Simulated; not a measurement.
# Relaxation around Cr on the Al site in Al₂O₃

Cr on the Al site in Al₂O₃, a crystal with space group R3̄c: charge state −1, in a supercell of 80 atoms whose total spin moment was set to 2 μB. The atoms were relaxed with PBEsol.

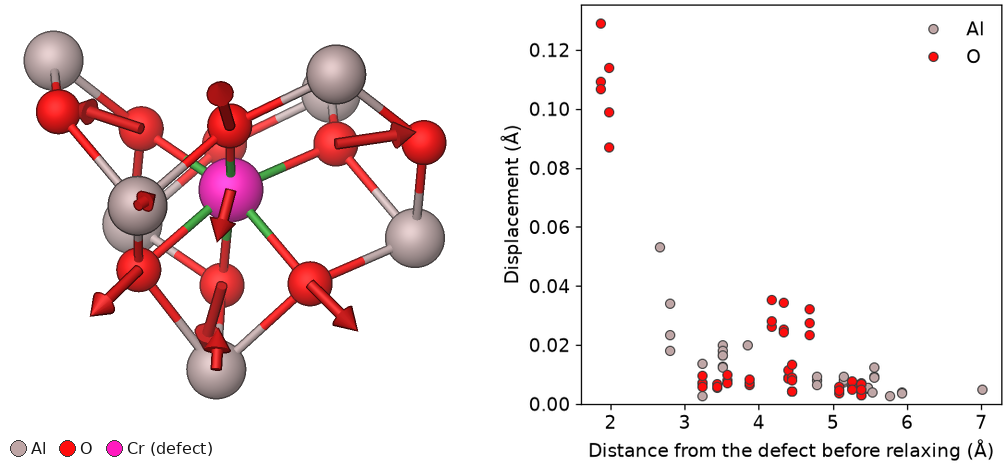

Left: the surroundings of the defect before relaxing, with arrows 12 times as long as the displacements. Right: how far each other atom moves.

The nearest neighbours of the Cr atom are six O. Their distance from it grows from 1.92 to 2.02 Å on average. The largest displacement of another atom is 0.13 Å; beyond 4.8 Å, half the shortest distance between a defect and its periodic image, no atom moves by more than 0.02 Å.

Measured cost: 4.1 min on 4 threads of Arm Neoverse V2, shared host (relaxation of atoms, PBEsol, spin-polarised, Al31CrO48, 80 atoms, charge -1, k-mesh 1×1×1, cutoff 420 eV).
